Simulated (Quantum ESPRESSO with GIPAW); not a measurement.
# ¹³C powder pattern of K₂C₂O₄·H₂O at rest

K₂C₂O₄·H₂O, monoclinic, space group C2/c (No. 15). The magnetic shielding tensors come from a GIPAW calculation (PBEsol, Quantum ESPRESSO), after the atoms had been relaxed with PBEsol-D3(BJ) in the given cell. The plot shows what the C site would give in a powder that doesn't spin, from the shielding tensor alone; couplings to other nuclei are left out, and 2.5 ppm of broadening is added. No reference line is used, so all values count from the isotropic shift.

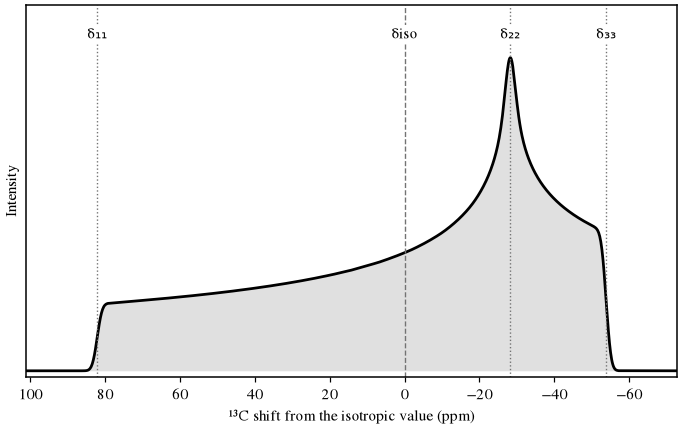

Each C atom has two O and one C at 1.26 to 1.58 Å. The pattern begins at δ₁₁ = 82.1 ppm, peaks at δ₂₂ = −28.2 ppm and ends at δ₃₃ = −53.9 ppm: the shifts with the field along each of the tensor's own axes. The span is 136.0 ppm. Fast spinning at the magic angle would gather all this into one line at zero, the mean of the three. The most shielded direction (δ₃₃) stands at right angles to the plane of the three O and C neighbours.

Measured cost of this study's runs, whether or not they are used above (PBEsol, K2H2C2O5, 22 atoms, k-mesh 3×3×2, cutoff 55 Ry), all on 8 MPI ranks of AMD EPYC 7B13 (Zen 3), shared host:

| program | run | wall time |
| --- | --- | --- |
| Quantum ESPRESSO's pw.x | SCF | 2.3 min |
| Quantum ESPRESSO's gipaw.x | NMR shieldings | 15 min |

Each time is that of one step. Some steps read the files of earlier runs, which need not all be listed here.

[This study's Quantum ESPRESSO runs used a patched development version (8.0dev).]
